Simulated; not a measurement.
## Single-point calculation of ZrCoF6

The run: single-point calculation of ZrCoF6 (8 atoms in the cell). Method and program: DFT PBE, scalar-relativistic, plane waves, PAW; levels and slopes on a dense k mesh at the converged density, spin-polarised.

The structure derives from an entry of the Crystallography Open Database. Figures and captions count atoms from 1; the log counts them from 0 in places.

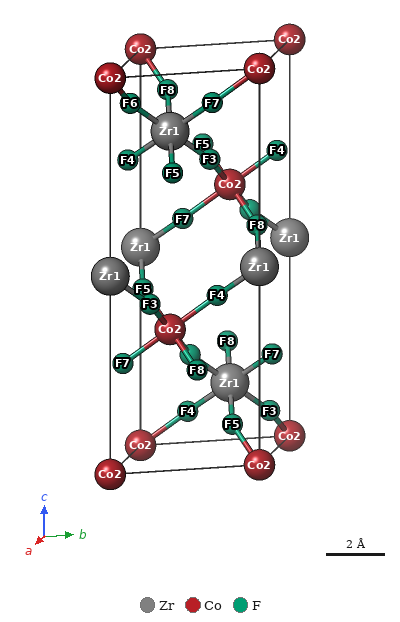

*The structure (ball-and-stick view of the cell 3 times as large as that of the calculation, set on its symmetry axes, seen slightly off an axis; atoms are numbered from 1 in the order of the input).*

Near neighbours in the crystal (not all of them lie inside the picture): Zr has 6 F at 2.01 Å; Co has 6 F at 2.02 Å; F has 1 Co at 2.02 Å and 1 Zr at 2.01 Å.

Input:
```yaml
crystal:
  lattice:
    - [2.733, 1.57789829, 4.66066667]
    - [-2.733, 1.57789829, 4.66066667]
    - [0.0, -3.15579657, 4.66066667]
  atoms:
    - { symbol: Zr, position: [0.5, 0.5, 0.5] }
    - { symbol: Co, position: [0.0, 0.0, 0.0], spin: 3.0 }
    - { symbol: F, position: [0.249, 0.667, 0.832] }
    - { symbol: F, position: [0.667, 0.832, 0.249] }
    - { symbol: F, position: [0.832, 0.249, 0.667] }
    - { symbol: F, position: [0.751, 0.333, 0.168] }
    - { symbol: F, position: [0.333, 0.168, 0.751] }
    - { symbol: F, position: [0.168, 0.751, 0.333] }
basis:
  ecutwfc: 420
kpoints:
  mp_grid: { grid: [12, 12, 12] }
hamiltonian:
  xc: pbe
  pseudopotentials: { kind: paw }
scf:
  occupations: { method: gaussian, width: 0.05 }
output:
  forces: true
  eigenvalues: true
  eigenstates:
    nscf_kmesh: { grid: [12, 12, 12] }
    top_band: c6
    de_dk: true
    localisation: true
  stress: true
  populations: true
checkpoint:
  write: ck
  compress: false
  write_wavefunctions: false
  write_every: 100000
magnetization:
  spin_polarized: true
```

Run on 2 threads of Arm Neoverse N1, 98 GiB of memory available, shared host.

Launched with:
```bash
dft run input.yaml --threads 2 --pin off --max-ram 5120MiB --backend cpu --events-out ev --progress --plain --runs-dir out
```

Output:
```
Engine: dft, aarch64-unknown-linux-gnu
Pseudopotentials: kind: paw
Pseudopotential: Zr, paw, valence charge 12, recommended cutoff 420 eV (normal), Zr.paw
Pseudopotential: Co, paw, valence charge 17, recommended cutoff 420 eV (normal), Co.paw
Pseudopotential: F, paw, valence charge 7, recommended cutoff 420 eV (normal), F.paw
Functional definition: PBE
  parameter kappa = 0.804
  parameter beta = 0.06672455060314922
  exchange = pbe_x(kappa = kappa, mu = beta*pi^2/3)
  correlation = pbe_c(beta = beta)
Crystal: 8 atoms, lattice volume = 120.592 Å³
Basis set: ecut = 420 eV, 2355 PW (Γ), exchange–correlation on 80×80×80 points (8 copies of the dense FFT grid, shifted against one another)
Bands: 45, of which v1, the nominal top of the filled ones, is band 36 counted from 1 (35 counted from 0)
Symmetry: 6 space group operations
Space group: R-3 (ITA 148), of the structure as read, at distance tolerance 4.9e-5 Å
Magnetic group: BNS 148.17 (UNI 1247), of the structure as read, at distance tolerance 4.9e-5 Å
k-points: 294 of 1728
Non-local potential: Zr, projectors of the file, l = 0: 3, l = 1: 2, l = 2: 2, l = 3: 2
Non-local potential: Co, projectors of the file, l = 0: 3, l = 1: 2, l = 2: 3, l = 3: 1
Non-local potential: F, projectors of the file, l = 0: 2, l = 1: 2, l = 2: 1
PAW form: soft (Blöchl's): semilocal exchange-correlation on the pseudo side does not see the compensation charge
PAW one-centre angular grid: Zr, 590 points (default); XC on 64 Gauss nodes
PAW one-centre angular grid: Co, 590 points (default); XC on 64 Gauss nodes
PAW one-centre angular grid: F, 110 points (default); XC on 64 Gauss nodes
Initial density: superposition of atomic densities (chi_scale 0.1, normalization cell, long waves kept (reshape's long-wave potential 0.01 eV rms))
Starting moments: Σ|m| = 3 μB on 1 of 8 sites
Initial wavefunctions: pseudopotential atomic-orbital guess
Functional: x = pbe(κ = 0.804, μ = 0.2195149727645171), c = pbe(β = 0.06672455060314922)
SCF iter   1: F=—  HF=-14173.364309 eV  |F-HF|=—  |Δ(HF+E_count)|=         —  Δρ=2.16e-1 (↑7.42e-2 ↓2.16e-1)  dr2=7.46e1  dr2_m=7.56e0  M=1.000 μB ∫|m|=1.046 μB  β_m=0.30  ethr=3.10e-3  ⟨swp⟩=6.5  Hψ=103256  notcnv=0  defer=5
Mixer restart at iter 1: flushing history
preconditioner: auto → none  [metal: Δε(μ)=0.001 eV  Ē_g=14.505 eV  σ=0.050 eV  W_gap=0.01  n_scr=26 (ndim 8)  ℏωp=26.4 eV  f_vac=0.183  D(μ)=5.30/eV (n_scr^D=58)  sad-step TF]
SCF iter   2: F=—  HF=-14168.724253 eV  |F-HF|=—  |Δ(HF+E_count)|=    4.64e0  Δρ=3.77e-2 (↑3.77e-2 ↓2.94e-2)  dr2=4.80e0  dr2_m=4.68e-1  M=3.000 μB ∫|m|=3.003 μB  β_m=0.31  ethr=3.10e-3  ⟨swp⟩=3.7  Hψ=66140  notcnv=0  defer=1974
SCF iter   3: F=—  HF=-14167.341711 eV  |F-HF|=—  |Δ(HF+E_count)|=    1.38e0  Δρ=3.06e-2 (↑2.01e-2 ↓3.06e-2)  dr2=8.72e-1  dr2_m=3.81e-1  M=3.000 μB ∫|m|=3.013 μB  β_m=0.48  ethr=3.10e-3  ⟨swp⟩=2.5  Hψ=37327  notcnv=0  defer=2078
SCF iter   4: F=—  HF=-14167.147026 eV  |F-HF|=—  |Δ(HF+E_count)|=   1.95e-1  Δρ=2.53e-2 (↑1.15e-2 ↓2.53e-2)  dr2=2.67e-1  dr2_m=2.63e-1  M=3.000 μB ∫|m|=3.018 μB  β_m=0.64  ethr=1.23e-3  ⟨swp⟩=2.9  Hψ=50874  notcnv=0  defer=2187
SCF iter   5: F=—  HF=-14167.654808 eV  |F-HF|=—  |Δ(HF+E_count)|=         —  Δρ=3.23e-2 (↑6.55e-3 ↓3.23e-2)  dr2=3.16e-1  dr2_m=3.07e-1  M=3.000 μB ∫|m|=3.034 μB  β_m=1.00  ethr=3.76e-4  ⟨swp⟩=2.9  Hψ=56479  notcnv=0  defer=2228
Mixer restart at iter 5: flushing history
SCF iter   6: F=—  HF=-14167.609330 eV  |F-HF|=—  |Δ(HF+E_count)|=   4.55e-2  Δρ=1.68e-2 (↑1.68e-2 ↓1.56e-2)  dr2=7.44e-1  dr2_m=3.01e-3  M=3.000 μB ∫|m|=3.038 μB  β_m=0.64  ethr=7.04e-5  ⟨swp⟩=3.0  Hψ=66478  notcnv=0  defer=2228
SCF iter   7: F=—  HF=-14167.699604 eV  |F-HF|=—  |Δ(HF+E_count)|=   9.03e-2  Δρ=2.08e-2 (↑1.88e-2 ↓2.08e-2)  dr2=1.16e0  dr2_m=3.39e-3  M=3.000 μB ∫|m|=3.048 μB  β_m=0.46  ethr=7.04e-5  ⟨swp⟩=4.0  Hψ=78080  notcnv=0  defer=2264
SCF iter   8: F=—  HF=-14167.380148 eV  |F-HF|=—  |Δ(HF+E_count)|=   3.19e-1  Δρ=5.22e-3 (↑3.60e-3 ↓5.22e-3)  dr2=6.14e-2  dr2_m=1.15e-3  M=3.000 μB ∫|m|=3.043 μB  β_m=0.67  ethr=7.04e-5  ⟨swp⟩=3.0  Hψ=59212  notcnv=0  defer=2258
SCF iter   9: F=—  HF=-14167.365792 eV  |F-HF|=—  |Δ(HF+E_count)|=   1.44e-2  Δρ=1.30e-3 (↑9.44e-4 ↓1.30e-3)  dr2=4.70e-3  dr2_m=8.69e-5  M=3.000 μB ∫|m|=3.042 μB  β_m=0.54  ethr=7.04e-5  ⟨swp⟩=2.4  Hψ=48577  notcnv=0  defer=2248
SCF iter  10: F=—  HF=-14167.364623 eV  |F-HF|=—  |Δ(HF+E_count)|=   1.17e-3  Δρ=2.01e-4 (↑8.43e-5 ↓2.01e-4)  dr2=7.76e-5  dr2_m=6.72e-6  M=3.000 μB ∫|m|=3.042 μB  β_m=0.56  ethr=6.61e-6  ⟨swp⟩=2.0  Hψ=48216  notcnv=0  defer=2248
SCF iter  11: F=—  HF=-14167.364624 eV  |F-HF|=—  |Δ(HF+E_count)|=   9.61e-7  Δρ=5.34e-5 (↑2.28e-5 ↓5.34e-5)  dr2=9.97e-7  dr2_m=1.18e-6  M=3.000 μB ∫|m|=3.042 μB  β_m=0.65  ethr=1.09e-7  ⟨swp⟩=2.0  Hψ=38984  notcnv=0  defer=2248
SCF iter  12: F=—  HF=-14167.364624 eV  |F-HF|=—  |Δ(HF+E_count)|=   4.56e-7  Δρ=2.04e-5 (↑9.80e-6 ↓2.04e-5)  dr2=2.26e-7  dr2_m=1.75e-7  M=3.000 μB ∫|m|=3.042 μB  β_m=0.63  ethr=1.40e-9  ⟨swp⟩=2.0  Hψ=47043  notcnv=0  defer=2248
SCF iter  13: F=—  HF=-14167.364624 eV  |F-HF|=—  |Δ(HF+E_count)|=   3.83e-8  Δρ=6.05e-6 (↑1.90e-6 ↓6.05e-6)  dr2=1.44e-8  dr2_m=1.15e-8  M=3.000 μB ∫|m|=3.042 μB  β_m=0.77  ethr=3.19e-10  ⟨swp⟩=2.0  Hψ=43174  notcnv=0  defer=2248
SCF iter  14: F=—  HF=-14167.364624 eV  |F-HF|=—  |Δ(HF+E_count)|=   1.22e-8  Δρ=9.68e-7 (↑3.87e-7 ↓9.68e-7)  dr2=8.26e-10  dr2_m=2.48e-10  M=3.000 μB ∫|m|=3.042 μB  β_m=0.77  ethr=2.03e-11  ⟨swp⟩=2.0  Hψ=47334  notcnv=0  defer=2248
SCF iter  15: F=—  HF=-14167.364624 eV  |F-HF|=—  |Δ(HF+E_count)|=  6.00e-11  Δρ=2.19e-7 (↑8.60e-8 ↓2.19e-7)  dr2=3.65e-11  dr2_m=1.38e-11  M=3.000 μB ∫|m|=3.042 μB  β_m=0.83  ethr=1.16e-12  ⟨swp⟩=2.0  Hψ=47040  notcnv=0  defer=2248
SCF iter  16: F=—  HF=-14167.364624 eV  |F-HF|=—  |Δ(HF+E_count)|=  1.09e-11  Δρ=5.62e-8 (↑1.75e-8 ↓5.62e-8)  dr2=1.20e-12  dr2_m=9.85e-13  M=3.000 μB ∫|m|=3.042 μB  β_m=0.91  ethr=1.00e-12  ⟨swp⟩=1.0  Hψ=26460  notcnv=0  defer=2248
SCF iter  17: F=-14167.364624 eV  HF=-14167.364624 eV  |F-HF|=0.00e0  |Δ(HF+E_count)|=  3.64e-12  Δρ=2.60e-8 (↑2.36e-8 ↓2.60e-8)  dr2=1.29e-12  dr2_m=1.06e-13  M=3.000 μB ∫|m|=3.042 μB  ethr=1.00e-12  ⟨swp⟩=11.2  Hψ=132884  notcnv=0
SCF 1 converged in 17 iterations: F = -14167.364624 eV  dr2 = 1.29e-12
  greatest PAW one-centre occupation: 1.004 electrons in one spin orbital (limit 2), on the Co atom at site 1 (counted from 0), in its partial waves of l = 1
```

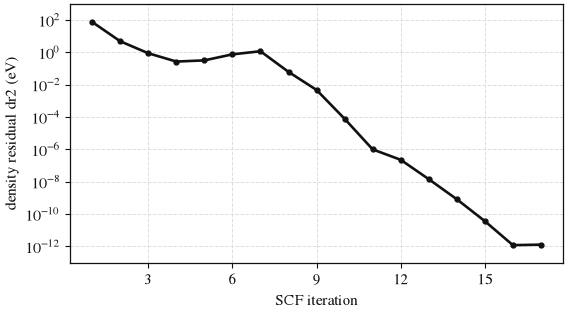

*Convergence of the self-consistent field: density residual dr2 against the SCF iteration.*

The residual comes down, with one marked jump up, by a factor of about 2.5, at step 6.

```
NSCF: frozen V_eff on 294 k-points
SCF converged after 17 iterations
Magnetization: 3.0000 μB (37.0000 up, 34.0000 down)
Absolute magnetization: 3.0398 μB (∫|ρ↑−ρ↓|, with the PAW one-centre terms)
Spin contamination: 0.0041 ħ² per cell (⟨S²⟩ above its minimum at these occupations)
Per-site moments (μB) at R_I (Å): [(0.012448406295962135, 0.8285065166768941), (2.5689061508592568, 0.8319378931116111), (0.03675577975184364, 0.8285065166768947), (0.036755779751843576, 0.8285065166768945), (0.036755779751843694, 0.8285065166768947), (0.03675577975184362, 0.8285065166768945), (0.03675577975184359, 0.8285065166768941), (0.03675577975184374, 0.8285065166768941)]
Free energy (F): -14167.364624 eV
Harris-Foulkes:  -14167.364624 eV  (|F-HF|=0.00e0)
Internal energy: -14167.364624 eV  (E = F + TS)
E sigma→0 (E₀):  -14167.364624 eV
Fermi energy:    4.962725 eV
--- Per-component energies (eV) ---
  E_band       = -963.255112
  E_kinetic    = 2012.087951
  E_local      = -9794.565961  (includes V_loc(G=0)·N_el)
  E_nonlocal   = 984.451940
  E_hartree    = 3902.931059
  E_xc         = -794.167934
  E_vxc        = -1002.315114  (∫ρ·V_xc dr)
  E_paw        = -5675.788519  (= ΣΔE_a)
  E_vpaw       = -968.788755  (= ΣTr[D̂ρ^β])
  E_aug_tail   = 0.012695  (compensation charges beyond the density's cutoff)
  E_ewald      = -4802.325856
  E_smearing   = -0.000000  (= −TS)
  E_closure    = 0.000000  (closes the sum)
  Σ components = -14167.364624   (vs F -14167.364624, Δ=0.00e0)
--- Forces (eV/Å), atoms counted from 1 ---
  atom   1  Zr    -0.00000000     0.00000000     0.00000000
  atom   2  Co     0.00000000     0.00000000     0.00000000
  atom   3  F      0.02148271    -0.12884062     0.09567064
  atom   4  F     -0.12232060     0.04581573     0.09567064
  atom   5  F      0.10083789     0.08302488     0.09567064
  atom   6  F     -0.02148271     0.12884062    -0.09567064
  atom   7  F      0.12232060    -0.04581573    -0.09567064
  atom   8  F     -0.10083789    -0.08302488    -0.09567064
  max |Σ_I F_I| component: 2.78e-17 eV/Å
--- Stress (GPa, compression-positive) ---
        4.088680      -0.000001       0.000000
        0.000001       4.088680      -0.000000
       -0.000000      -0.000000       3.811941
  P = ⅓ Tr σ = 3.9964 GPa (39.964 kbar)
--- Band table (eV; the first three rows and the last of 588) ---
  k-point 0 ↑: bands = ["-92.0054", "-55.8373", "-55.0160", "-55.0160", "-45.1776", "-23.8006", "-23.8006", "-23.7904", "-19.3931", "-19.1166", "-19.1166", "-18.2366", "-18.2209", "-18.2209", "-2.7784", "-2.6999", "-2.6999", "-1.7524", "-1.6602", "-1.6602", "-1.1589", "-1.1589", "-1.1242", "0.0865", "0.2029", "0.2029", "0.2323", "0.2596", "0.2596", "0.4446", "0.5943", "0.5943", "1.7533", "2.9384", "2.9384", "3.0379", "3.0379", "7.9915", "8.0224", "8.0224", "8.4562", "11.9540", "11.9540", "13.4586", "14.2552"]
  k-point 1 ↑: bands = ["-92.0054", "-55.8373", "-55.0160", "-55.0160", "-45.1776", "-23.8018", "-23.8006", "-23.7904", "-19.3797", "-19.1195", "-19.1181", "-18.2390", "-18.2290", "-18.2191", "-2.7521", "-2.6852", "-2.6830", "-1.7322", "-1.6512", "-1.6403", "-1.1833", "-1.1697", "-1.1407", "0.0624", "0.1613", "0.1695", "0.2037", "0.2194", "0.2468", "0.4677", "0.5905", "0.5966", "1.7683", "2.9565", "2.9599", "3.0634", "3.0654", "7.9885", "8.0152", "8.0162", "8.5412", "11.9096", "11.9187", "13.4827", "14.1533"]
  k-point 2 ↑: bands = ["-92.0054", "-55.8373", "-55.0160", "-55.0160", "-45.1776", "-23.8052", "-23.8007", "-23.7903", "-19.3414", "-19.1274", "-19.1222", "-18.2739", "-18.2248", "-18.2138", "-2.6759", "-2.6434", "-2.6335", "-1.6763", "-1.6270", "-1.5799", "-1.2498", "-1.2034", "-1.1878", "-0.0339", "0.0023", "0.0291", "0.1731", "0.1974", "0.2506", "0.4917", "0.5750", "0.5961", "1.8065", "2.9971", "3.0057", "3.1420", "3.1473", "7.9779", "7.9951", "8.0007", "8.7877", "11.7884", "11.8279", "13.4694", "13.8829"]
  k-point 293 ↓: bands = ["-88.6942", "-52.2512", "-51.9541", "-51.9541", "-45.1608", "-23.7850", "-23.7733", "-23.7733", "-19.0916", "-19.0735", "-19.0735", "-18.4064", "-18.1247", "-18.1247", "-2.3067", "-2.3067", "-1.8190", "-1.7792", "-1.0039", "-0.9831", "-0.9831", "-0.9776", "-0.9776", "-0.7354", "-0.5347", "-0.5347", "0.3697", "0.3857", "0.3857", "0.3989", "0.4400", "0.4400", "4.6419", "4.6419", "5.4222", "6.7814", "6.7814", "7.9574", "8.0065", "8.0065", "10.8167", "10.9521", "11.5555", "11.5555", "14.3772"]
--- Löwdin populations: 8 sites ---
  site symbol       q [e]    m [muB]
     0     Zr     10.2125     0.0218
     1     Co     15.6275     2.7017
     2      F      7.4894     0.0445
     3      F      7.4894     0.0445
     4      F      7.4894     0.0445
     5      F      7.4894     0.0445
     6      F      7.4894     0.0445
     7      F      7.4894     0.0445
  spilling = 0.003150 (of n_electrons = 71.000000)
--- Fermi surface from the table of eigenstates not read: on its mesh, or on one of the eight of every second point, the electrons fill whole bands (an insulator's do; a metal wants a denser output.eigenstates.nscf_kmesh) ---
```

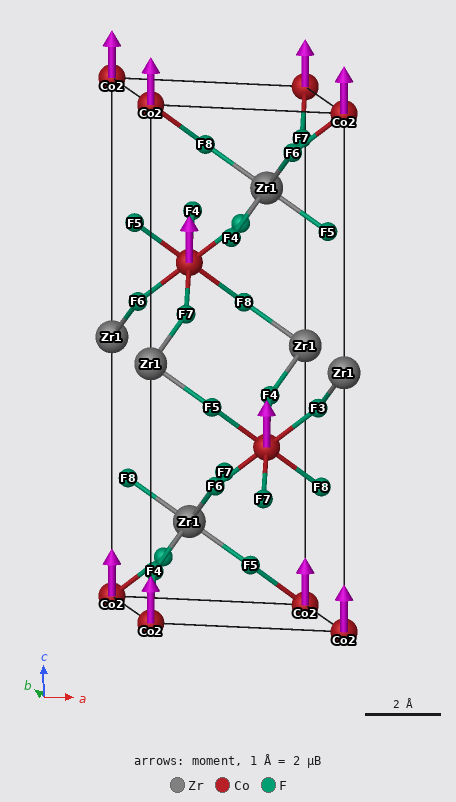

*Magnetic moments of the sites as pink arrows (ball-and-stick view of the cell 3 times as large as that of the calculation, set on its symmetry axes, seen slightly off an axis; atoms are numbered from 1 in the order of the input); small moments hardly show. The run is collinear, so the axis drawn is arbitrary.*

Site moments: Co2 (2.57 μB). They are counted near the atoms and needn't add up to the moment of the cell.

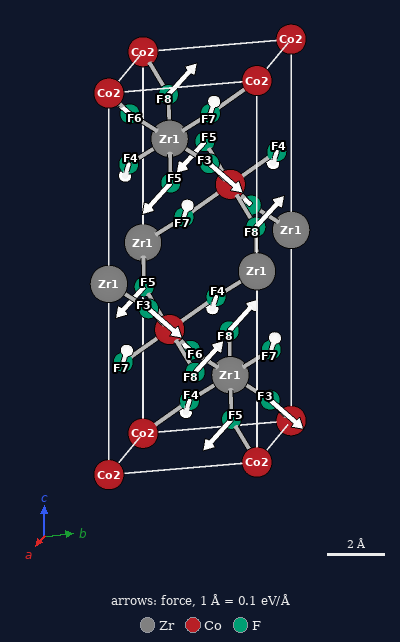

*Forces on the atoms as white arrows (ball-and-stick view of the cell 3 times as large as that of the calculation, set on its symmetry axes, seen slightly off an axis; atoms are numbered from 1 in the order of the input).*

The largest act on all 6 F atoms (0.16 eV/Å). The geometry is not a stationary point of this energy.

Key numbers:

```json
{"quantity": "outcome", "value": "converged"}
{"quantity": "space group (tolerance 0.01 Å)", "value": "R-3 (148)"}
{"quantity": "electrons treated", "value": "71"}
{"quantity": "free energy", "value": "−14167.3646 eV"}
{"quantity": "Fermi energy", "value": "4.963 eV"}
{"quantity": "gap on the k-point mesh", "value": "0.62 eV"}
{"quantity": "net moment of the cell", "value": "3.00 μB"}
{"quantity": "integrated absolute moment", "value": "3.04 μB"}
{"quantity": "pressure", "value": "4.00 GPa"}
{"quantity": "largest force (length of the vector)", "value": "0.162 eV/Å"}
{"quantity": "wall time", "value": "8.6 min (CPU time 17 min)"}
{"quantity": "peak memory", "value": "1.9 GiB"}
```

Notes:

Semilocal DFT without U tends to delocalise the d electrons of such compounds and to underestimate the gap.
